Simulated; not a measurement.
# Bands by layer and vacuum level of bilayer SnO, part 2 of 4

How far below the vacuum do the levels of bilayer SnO lie, and where along the normal do they sit?

DFT, PBEsol, plane-wave PAW, default files, scalar-relativistic (the session's first sound run).

So far, gap on the k-mesh (eV): step 2 (relaxation) 1.96.

## Step 3: Layer-resolved bands, DOS and potential

This is the main run. States are solved along the surface zone's path and weighed by where they lie along the normal, since photoemission sees the top layers.

Input file input.yaml:

```yaml
crystal:
  lattice:
    - [4.22197, 0.0, 0.0]
    - [0.0, 3.355005, 0.0]
    - [0.0, 0.0, 23.3058555691]
  atoms:
    - { symbol: Sn, position: [0.5071901526, 0.0, 0.6699205082] }
    - { symbol: O, position: [0.2421322329, 0.5, 0.6391624937] }
    - { symbol: O, position: [0.7443572848, 0.0, 0.5904412731] }
    - { symbol: Sn, position: [0.0063223297, 0.5, 0.5591075393] }
    - { symbol: Sn, position: [0.5063223297, 0.0, 0.4408924607] }
    - { symbol: O, position: [0.2443572848, 0.5, 0.4095587269] }
    - { symbol: O, position: [0.7421322329, 0.0, 0.3608375063] }
    - { symbol: Sn, position: [0.0071901526, 0.5, 0.3300794918] }
kpoints:
  mp_grid: { grid: [6, 8, 1] }
scf:
  occupations: { method: fermi_dirac, width: 0.02 }
  n_extra_bands: 10
hamiltonian:
  xc: pbesol
  pseudopotentials: { kind: paw }
output:
  forces: true
  write_potential: true
  volumetric_format: []
  efg: { contact_densities: true }
  dos:
    projected: true
    de: 0.05
    e_range: [-30, 12]
    method: { smearing: { sigma: 0.12, scheme: gaussian } }
  eigenstates:
    kpoints:
      - [0.5, 0.0, 0.0]
      - [0.45, 0.0, 0.0]
      - [0.4, 0.0, 0.0]
      - [0.35, 0.0, 0.0]
      - [0.3, 0.0, 0.0]
      - [0.25, 0.0, 0.0]
      # [... 40 more points ...]
      - [0.5, 0.07142857, 0.0]
      - [0.5, 0.03571429, 0.0]
    e_range: [-8.0, 6.0]
    unfold:
      supercell_matrix: [[1, 0, 0], [0, 1, 0], [0, 0, 1]]
      layers:
        axis: 3
        edges: [0.158449, 0.425226, 0.425326, 0.574673, 0.574773, 0.84155]
```

Run with:

```bash
dft run input.yaml --threads 4 --pin off --max-ram 8192MiB --backend cpu --events-out ev --progress --plain --runs-dir out
```

Numbers of over 12 decimals in the logs are rounded to 6 here.

Output:

```text
[...]
Sn: output.efg is read without spin–orbit coupling, which moves field gradients at and beside such atoms by some per cent and up to a factor of two; PAW files take it under magnetization.noncollinear and magnetization.spin_orbit
[...]
Crystal: 8 atoms, lattice volume = 330.121 Å³
Basis set: ecut = 420 eV, 6393 PW (Γ), exchange–correlation on 60×48×320 points (8 copies of the dense FFT grid, shifted against one another)
Bands: 50, of which v1, the nominal top of the filled ones, is band 40 counted from 1 (39 counted from 0)
Symmetry: 4 space group operations
[...]
k-points: 20 of 48 (time reversal used)
[...]
SCF iter   1: F=—  HF=-26041.957073 eV  |F-HF|=—  |Δ(HF+E_count)|=         —  Δρ=9.80e-3  dr2=3.92e-1  ethr=1.77e-3  ⟨swp⟩=7.0  Hψ=4147  notcnv=0
[...]
SCF iter   9: F=-26041.878763 eV  HF=-26041.878763 eV  |F-HF|=4.71e-9  |Δ(HF+E_count)|=   1.51e-7  Δρ=1.19e-6  dr2=3.79e-9  ethr=1.25e-10  ⟨swp⟩=19.4  Hψ=7837  notcnv=0
SCF 1 converged in 9 iterations: F = -26041.878763 eV  dr2 = 3.79e-9
[...]
NSCF: frozen V_eff on 48 k-points
[...]
SCF converged after 9 iterations
Free energy (F): -26041.878763 eV
[...]
Internal energy: -26041.878763 eV  (E = F + TS)
E sigma→0 (E₀):  -26041.878763 eV
Fermi energy:    1.799210 eV
[...]
--- Forces (eV/Å), atoms counted from 1 ---
  atom   1  Sn    -0.00206460     0.00000000     0.06904800
  atom   2  O      0.00280825     0.00000000     0.01903389
  atom   3  O      0.00692182     0.00000000     0.01220250
  atom   4  Sn    -0.00766335     0.00000000     0.02862210
  atom   5  Sn    -0.00766335     0.00000000    -0.02862210
  atom   6  O      0.00692182     0.00000000    -0.01220250
  atom   7  O      0.00280825     0.00000000    -0.01903389
  atom   8  Sn    -0.00206460     0.00000000    -0.06904800
  max |Σ_I F_I| component: 4.23e-6 eV/Å
--- PAW observables at the nuclei: V_zz in 10²¹ V/m², potentials from the cell's mean, atoms counted from 1 ---
  atom   1  Sn V_zz =   -22.523490   η = 0.3788   by run symmetry: allowed
            electrostatic potential = -8163.611976 V   contact ρ = 1234643.766698 e/Å³
  atom   2  O  V_zz =    -6.588624   η = 0.1008   by run symmetry: allowed
            electrostatic potential = -615.762714 V   contact ρ = 2145.488926 e/Å³
  atom   3  O  V_zz =    -7.150420   η = 0.0531   by run symmetry: allowed
            electrostatic potential = -615.741942 V   contact ρ = 2145.486740 e/Å³
  atom   4  Sn V_zz =   -21.231566   η = 0.4080   by run symmetry: allowed
            electrostatic potential = -8163.536351 V   contact ρ = 1234637.084475 e/Å³
  atom   5  Sn V_zz =   -21.231566   η = 0.4080   by run symmetry: allowed
            electrostatic potential = -8163.536351 V   contact ρ = 1234637.084475 e/Å³
  atom   6  O  V_zz =    -7.150420   η = 0.0531   by run symmetry: allowed
            electrostatic potential = -615.741942 V   contact ρ = 2145.486740 e/Å³
  atom   7  O  V_zz =    -6.588624   η = 0.1008   by run symmetry: allowed
            electrostatic potential = -615.762714 V   contact ρ = 2145.488926 e/Å³
  atom   8  Sn V_zz =   -22.523490   η = 0.3788   by run symmetry: allowed
            electrostatic potential = -8163.611976 V   contact ρ = 1234643.766698 e/Å³
--- Band table (eV; the first three rows and the last of 20) ---
  k-point 0: bands = [... 36 lower, -1.0544, -0.8285, -0.0775, 0.8479, 3.3524, 4.1609, 4.1735, 4.6364, ... 6 higher]
  k-point 1: bands = [... 36 lower, -1.1038, -0.7832, -0.0457, 0.8815, 3.7352, 4.4182, 4.5561, 4.6639, ... 6 higher]
  k-point 2: bands = [... 36 lower, -1.1949, -0.5477, 0.0348, 0.8874, 3.5718, 4.5316, 4.6513, 5.3144, ... 6 higher]
  k-point 19: bands = [... 36 lower, 0.0956, 0.0956, 0.5421, 0.5421, 2.9033, 2.9033, 3.9700, 3.9700, ... 6 higher]
```

Wall time 33 s (4 threads of Arm Neoverse V2, shared host); peak memory 1 GiB.

In the SCF lines HF is the Harris–Foulkes energy and dr2 the Hartree energy of the density residual, in eV; the loop may stop once dr2 is under the threshold and the program's other checks hold. Hψ counts applications of the Hamiltonian.

This step gave:

| Quantity | Value |
| --- | --- |
| free energy | -26041.8788 eV |
| Fermi energy | 1.799 eV |
| gap on the k-mesh | 1.812 eV |
| zero of energy | valence-band maximum |
| share of occupied states in no projected shell | 0.0034 of the occupied states in the window |
| ionisation potential, upper face | 4.998 eV |
| upper vacuum level less the lowest empty level (Kohn–Sham affinity) | 3.222 eV |
| ionisation potential, lower face | 4.998 eV |
| gap on the path | 1.776 eV |

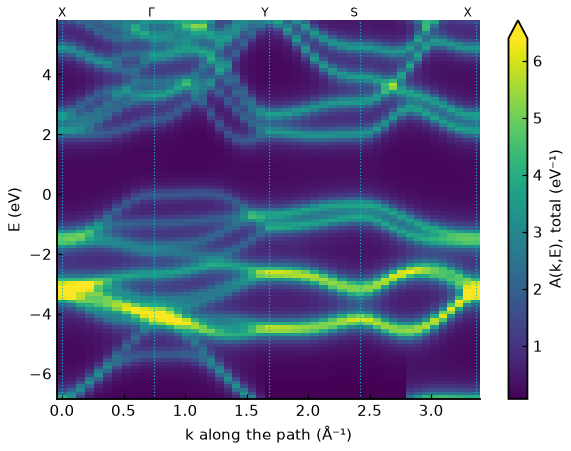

A(k,E), total over k along the path and E. Zero: valence-band maximum.

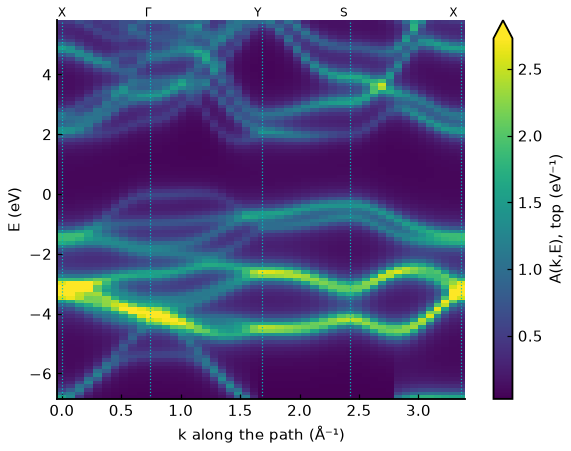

A(k,E), top over k along the path and E. Zero: valence-band maximum.

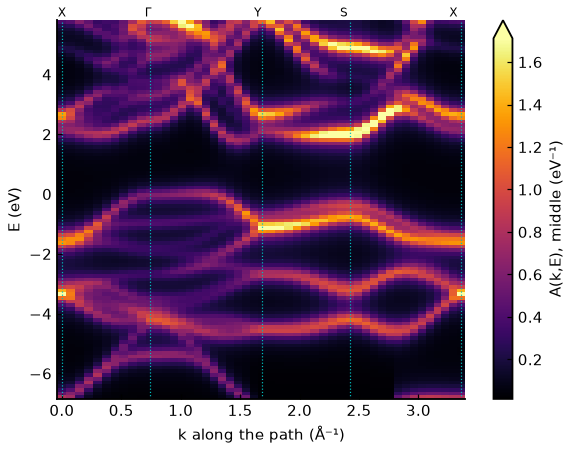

A(k,E), middle over k along the path and E. Zero: valence-band maximum.

Peaks of A(k,E) at the labelled points: for each region the eleven nearest the zero at most, each over 6 % of that point's highest, and the highest may be left out; weight and spread sum the levels within three half widths or 0.3 eV, so near peaks share levels. Peaks of the spectral function, the first 40 of 89 rows:

| point | weight on | E (eV) | A (1/eV) | weight near the peak | rms spread of levels (eV) |
| --- | --- | --- | --- | --- | --- |
| X | total | -3.29 | 10.21 | 8 | 0.151 |
| X | total | -1.53 | 4.948 | 4 | 0.117 |
| X | total | 2.11 | 3.664 | 4 | 0.261 |
| X | total | 2.63 | 3.669 | 4 | 0.261 |
| X | total | 4.87 | 3.371 | 2 | 0 |
| X | top | -3.29 | 4.263 | 3.394 | 0.153 |
| X | top | -1.43 | 1.916 | 1.506 | 0.117 |
| X | top | 2.11 | 1.488 | 1.419 | 0.256 |
| X | top | 2.61 | 1.121 | 1.419 | 0.256 |
| X | top | 4.87 | 1.543 | 0.93 | 0 |
| X | middle | -3.33 | 1.729 | 1.208 | 0.131 |
| X | middle | -1.59 | 1.333 | 0.986 | 0.108 |
| X | middle | 2.13 | 0.689 | 1.159 | 0.232 |
| X | middle | 2.63 | 1.423 | 1.159 | 0.232 |
| X | middle | 4.87 | 0.215 | 0.104 | 0 |
| Γ | total | -5.39 | 1.877 | 1 | 0 |
| Γ | total | -3.97 | 6.791 | 7 | 0.249 |
| Γ | total | -2.67 | 3.686 | 2 | 0.009 |
| Γ | total | -1.87 | 2.812 | 2 | 0.113 |
| Γ | total | -0.97 | 1.954 | 1 | 0 |
| Γ | total | -0.05 | 1.79 | 1 | 0 |
| Γ | total | 2.47 | 1.906 | 1 | 0 |
| Γ | total | 3.29 | 3.663 | 3 | 0.221 |
| Γ | total | 3.73 | 2.404 | 3 | 0.221 |
| Γ | total | 4.61 | 3.468 | 3 | 0.267 |
| Γ | total | 5.25 | 3.4 | 3 | 0.281 |
| Γ | top | -5.39 | 0.576 | 0.287 | 0 |
| Γ | top | -3.95 | 2.951 | 2.955 | 0.244 |
| Γ | top | -2.67 | 1.673 | 0.918 | 0.009 |
| Γ | top | -1.87 | 1.246 | 0.893 | 0.113 |
| Γ | top | -0.97 | 0.764 | 0.387 | 0 |
| Γ | top | -0.05 | 0.591 | 0.322 | 0 |
| Γ | top | 2.47 | 0.514 | 0.247 | 0 |
| Γ | top | 3.29 | 1.475 | 1.226 | 0.22 |
| Γ | top | 3.73 | 0.939 | 1.226 | 0.22 |
| Γ | top | 4.59 | 1.084 | 0.859 | 0.253 |
| Γ | top | 5.21 | 0.749 | 0.666 | 0.286 |
| Γ | middle | -4.19 | 1.067 | 0.893 | 0.157 |
| Γ | middle | -3.57 | 0.514 | 0.671 | 0.247 |
| Γ | middle | -2.67 | 0.337 | 0.164 | 0.009 |

The DOS has structure finer than the step of the table below, so its rows give means over 2 eV, whole bins alone (the curve runs from -23.0 to 5.44 eV). Peaks (eV: height): total -20.6: 107; O 2p -7.4: 3.68, -4.3: 7.21, -2.7: 9.89, -1.7: 3.00; Sn 5s -7.4: 2.97, -2.9: 0.567, -1.0: 1.86, 2.8: 0.393; Sn 5p 2.0: 2.37, 2.8: 3.93, 3.4: 3.92, 5.1: 3.65; O 2s -21.1: 3.03, -18.2: 2.40, -17.3: 6.23.

DOS against E, zero at the valence-band maximum; means over each step; values in states/eV/cell:

```
E (eV)  total     O 2p    Sn 5s   Sn 5p    O 2s    Sn 4d
   -20   18.0   0.0683   0.0122  0.0331   0.203     17.6
   -18   3.40   0.0151    0.188   0.398    2.35    0.439
   -16  0.601  0.00118  0.00774  0.0513   0.448   0.0906
   -14      0        0        0       0       0        0
   -12      0        0        0       0       0        0
   -10      0        0        0       0       0        0
    -8   2.35     1.12     1.03   0.144  0.0387  0.00741
    -6   1.63    0.726    0.648   0.130   0.107   0.0100
    -4   5.08     3.73    0.214   0.991  0.0589   0.0355
    -2   5.10     3.63    0.571   0.776  0.0477   0.0165
     0   1.85    0.703    0.594   0.524  0.0125  0.00167
     2   1.99    0.276   0.0986    1.37   0.142  0.00334
     4   4.11    0.510    0.235    2.74   0.198  0.00497
```

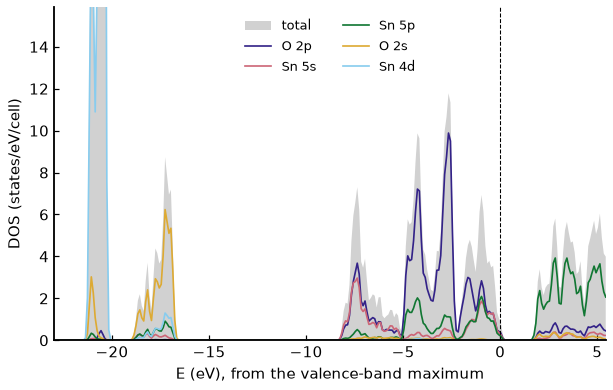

DOS, plotted against E. The peaks of deep states run off the scale.

Sums over each group's atoms; a table of it gives point samples, which can step over narrow peaks. Table of DOS of the group by E, zero at the valence-band maximum; 7 of 12 lines; values in states/eV:

```csv
E (eV),other layers: O 2p,layer 2: O 2p,layer 3: O 2p,other layers: Sn 5s,other layers: Sn 5p,layer 1: Sn 5s,layer 1: Sn 5p
-20.0,5.8e-5,2.9e-5,3.0e-5,5.2e-6,2.4e-5,3.0e-6,8.6e-6
-17.5,0.00923,0.00463,0.00460,0.125,0.353,0.0438,0.112
-15.0,0,0,0,0,0,0,0
-12.5,0,0,0,0,0,0,0
-10.0,0,0,0,0,0,0,0
-7.5,1.53,0.733,0.797,2.11,0.285,0.658,0.0802
-5.0,0.669,0.339,0.330,0.0704,0.406,0.0247,0.116
-2.5,3.49,1.90,1.59,0.235,0.606,0.0786,0.198
0.0,0.162,0.0969,0.0649,0.264,0.155,0.0179,0.0473
2.5,0.198,0.0867,0.112,0.128,1.56,0.0124,0.375
5.0,0.347,0.158,0.189,0.232,2.47,0.0944,0.997
```

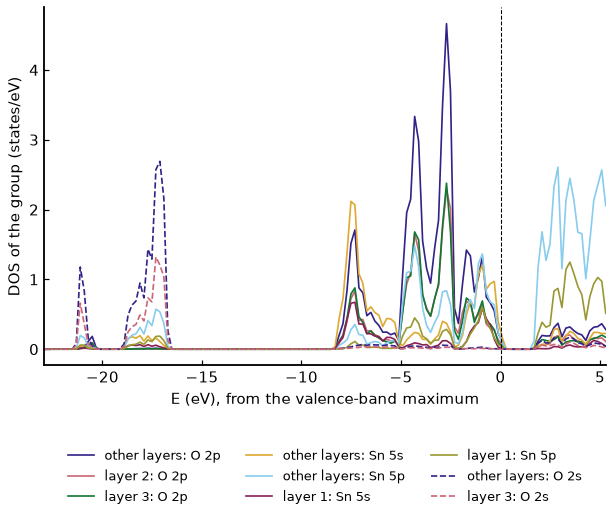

DOS of the group against E.

Simulated valence spectra by photon energy, shown to 13 eV, since a deeper line would dwarf them at some energies; the 100 % can be that line's tail at the edge; this run's widths, added to any smearing of the DOS itself: Gaussian 0.35 eV, Lorentzian 0.1 eV plus 0.03 an eV of depth. Table of intensity by binding energy, zero at the valence-band maximum; values in % of the maximum within 13 eV:

| binding energy (eV) | 21.2 eV | 100 eV | 1486.7 eV | 5950 eV |
| --- | --- | --- | --- | --- |
| -1 | 0.685 | 0.807 | 3.41 | 1.71 |
| 0 | 7.52 | 7.52 | 24.3 | 23.8 |
| 1 | 35.8 | 34.5 | 98.1 | 96.5 |
| 2 | 28.0 | 28.1 | 29.3 | 20.9 |
| 3 | 76.5 | 76.4 | 62.0 | 37.2 |
| 4 | 61.1 | 60.0 | 62.4 | 36.9 |
| 5 | 26.6 | 26.3 | 38.1 | 25.4 |
| 6 | 10.9 | 13.4 | 40.5 | 35.3 |
| 7 | 24.5 | 27.9 | 75.0 | 73.3 |
| 8 | 11.7 | 13.6 | 44.5 | 44.0 |
| 9 | 1.22 | 1.82 | 11.0 | 5.46 |
| 10 | 0.521 | 1.15 | 10.6 | 3.64 |
| 11 | 0.312 | 1.06 | 12.2 | 3.61 |
| 12 | - | 1.17 | 15.0 | 4.15 |

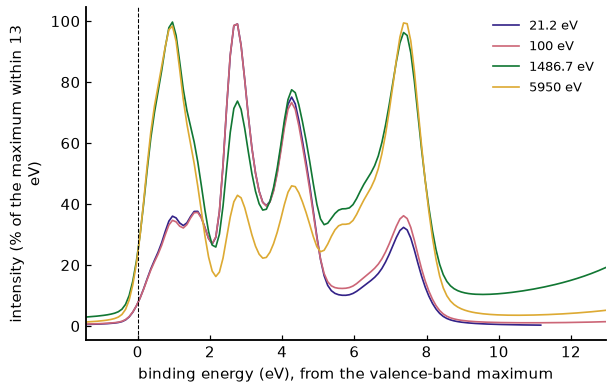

Intensity, plotted against binding energy.

Maxima picked by a test of local sharpness, so broad peaks and shoulders can be missing; peaks within 0.45 eV of a curve's cut are left out. Valence peaks, by row:

```csv
photon energy (eV),binding energy (eV),height (% of the maximum within 13 eV),main shell,its share (%)
21.2,7.388,32.39,O 2p,96.54
21.2,4.238,75.08,O 2p,93.36
21.2,2.738,100,O 2p,96.7
21.2,1.638,37.86,O 2p,93.06
21.2,0.9882,36.14,O 2p,84.58
100,20.54,282.5,Sn 4d,97.49
100,17.24,50.35,O 2s,78.04
100,7.388,36.2,O 2p,86.51
100,4.238,73.34,O 2p,95.8
100,2.738,100,O 2p,97.02
100,1.638,37.48,O 2p,94.26
100,0.9882,34.78,O 2p,88.06
1487,20.54,5556,Sn 4d,99.54
1487,17.29,384.3,Sn 4d,54.18
1487,7.388,96.61,Sn 5s,71.87
1487,4.288,77.75,Sn 5p,39.32
1487,2.738,73.85,O 2p,31.67
1487,0.9382,100,Sn 5s,52.85
5950,20.54,1339,Sn 4d,99.22
5950,17.29,121.3,O 2s,47.06
5950,7.388,100,Sn 5s,90.34
5950,4.288,46.19,Sn 5p,55.22
5950,2.788,43.02,Sn 5s,46.68
5950,0.9382,98.82,Sn 5s,69.44
```

The planar mean, electrostatic potential oscillates, so the rows of the table below give means over windows of 1.31 Å about each position, cut where the curve ends. Its maxima inside the range that stand out by 2 % of the span (Å: eV): 7.6: -2.9e-4, 9.0: -0.326, 10.3: 0.0332, 11.7: 2.88, 13.0: 0.0332, 14.3: -0.326, 15.7: -2.9e-4. Its minima: 7.1: -1.12, 8.3: -5.60, 9.6: -5.55, 10.8: -1.21, 12.5: -1.21, 13.7: -5.55, 15.0: -5.60, 16.2: -1.12.

From the valence-band maximum. The planar mean, electrostatic potential by z; means over each step:

```csv
z (Å),"planar mean, electrostatic potential (eV)"
0.66,5.00
1.97,5.00
3.28,5.00
4.58,4.98
5.90,4.40
7.21,-0.00494
8.52,-2.93
9.82,-2.85
11.13,0.771
12.45,0.146
13.76,-2.94
15.06,-2.91
16.38,0.828
17.69,4.71
19.00,4.99
20.31,5.00
21.62,5.00
22.93,5.00
```

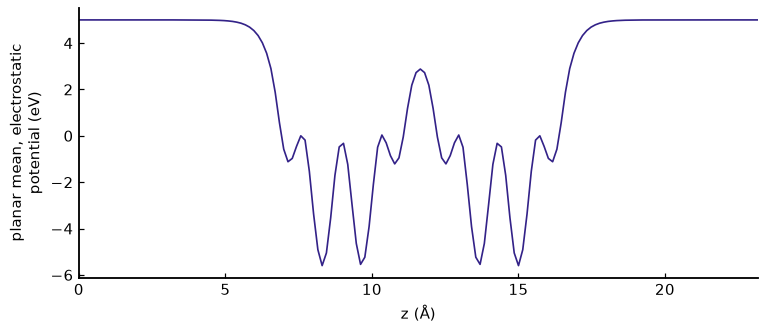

Planar mean, electrostatic potential, plotted against z.

The intensity has structure finer than the step of the table below, so its rows give means over 2 eV, whole bins alone (the curve runs from -23.0 to 1.44 eV). Peaks (eV: height): O K -7.4: 32.0, -4.3: 72.2, -2.7: 99.0; O K, E along x -7.4: 25.5, -2.7: 133, -1.7: 72.1; O K, E along y -7.4: 40.6, -4.3: 86.5, -2.8: 74.4; O K, E along z -7.5: 30.7, -4.3: 89.9, -2.7: 91.3, -1.0: 49.5.

Shapes are the site's partial DOS without matrix elements, which overweights lines from ligand s bands. Intensity against emission energy less the core level's binding energy, zero at the valence-band maximum; means over each step; values in % of the unpolarised maximum:

```
emission energy less the core level's binding energy (eV)    O K  O K, E along x  O K, E along y  O K, E along z
                                                      -20  0.744           0.659           0.807           0.766
                                                      -18  0.273           0.292           0.297           0.232
                                                      -16  0.149           0.153           0.152           0.141
                                                      -14  0.157           0.146           0.168           0.159
                                                      -12  0.267           0.241           0.286           0.273
                                                      -10  0.694           0.614           0.730           0.739
                                                       -8   14.5            12.3            16.0            15.3
                                                       -6   14.2            11.2            17.7            13.7
                                                       -4   51.5            41.5            60.9            52.1
                                                       -2   48.6            72.3            31.4            42.0
                                                        0   10.9            7.31            8.43            16.8
```

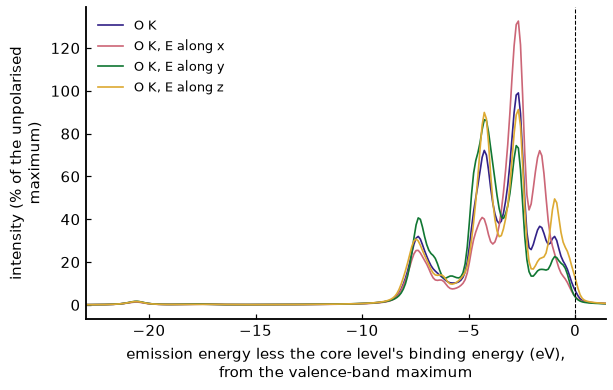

Intensity, plotted against emission energy less the core level's binding energy.

Broadened DOS, unweighted empty DOS against E, zero at the valence-band maximum; read off at these points:

| E (eV) | broadened DOS, unweighted empty DOS (states/eV/cell) |
| --- | --- |
| 0.750 | 5.8e-6 |
| 1.000 | 5.4e-4 |
| 1.250 | 0.0166 |
| 1.500 | 0.212 |
| 1.750 | 1.02 |
| 2.000 | 2.13 |
| 2.250 | 2.64 |
| 2.500 | 3.29 |
| 2.750 | 4.16 |
| 3.000 | 4.06 |
| 3.250 | 4.26 |
| 3.500 | 4.74 |
| 3.537 | 4.76 |
| 3.750 | 4.33 |
| 4.000 | 3.54 |
| 4.250 | 3.13 |
| 4.500 | 3.82 |
| 4.750 | 4.90 |

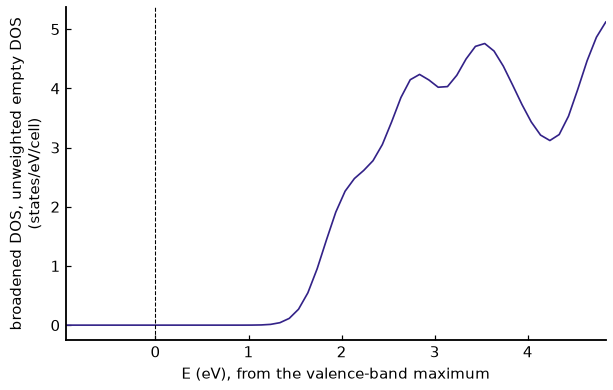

Broadened DOS, unweighted empty DOS against E.

Recipe: projected DOS times atomic cross section and asymmetry factor (unpolarised light, 60° from the beam), occupied states only, Fermi edge at 20 K, a Lorentzian width of 0.1 eV growing by 0.03 eV per eV of binding energy, and a resolution of 0.35 eV. Each atom is damped by exp[−depth/(λ cos θ)], θ = 30° from the normal, λ from the universal curve. Curves are cut 10 eV under the photon energy, above any shell that the free atom's threshold puts out of reach, or at the lower edge of the window: 11.2 eV at 21.2 eV, 23 eV at 100 eV, 23 eV at 1486.7 eV and 23 eV at 5950 eV. Matrix elements of the solid and inelastic losses aren't modelled, nor non-dipole terms, which matter above 3 keV.

How the area divides among the shells (%):

| shell | 21.2 eV | 100 eV | 1486.7 eV | 5950 eV |
| --- | --- | --- | --- | --- |
| Sn 5s | 0.1 | 1.4 | 2.6 | 12.2 |
| Sn 5p | 6.1 | 0.4 | 1.5 | 4.3 |
| Sn 4d | 0.0 | 51.3 | 90.9 | 77.9 |
| O 2s | 0.0 | 11.7 | 4.3 | 5.4 |
| O 2p | 93.8 | 35.3 | 0.8 | 0.2 |

(Continued in part 3 of 4.)

[Logs are printed without paths, hosts, clocks, repeated set-up lines and the standing remarks that a program may print on its own settings, such as how far it seeks lower states.]

[Hosts, paths, dates, database ids (printed as entryN), source tags and the programs' standing remarks are cut or masked in the printed files.]

[Maps of the electrostatic potential energy from the program leave out the sawtooth potential of an applied field or a dipole correction, so their vacuum need not be flat; work functions include it.]
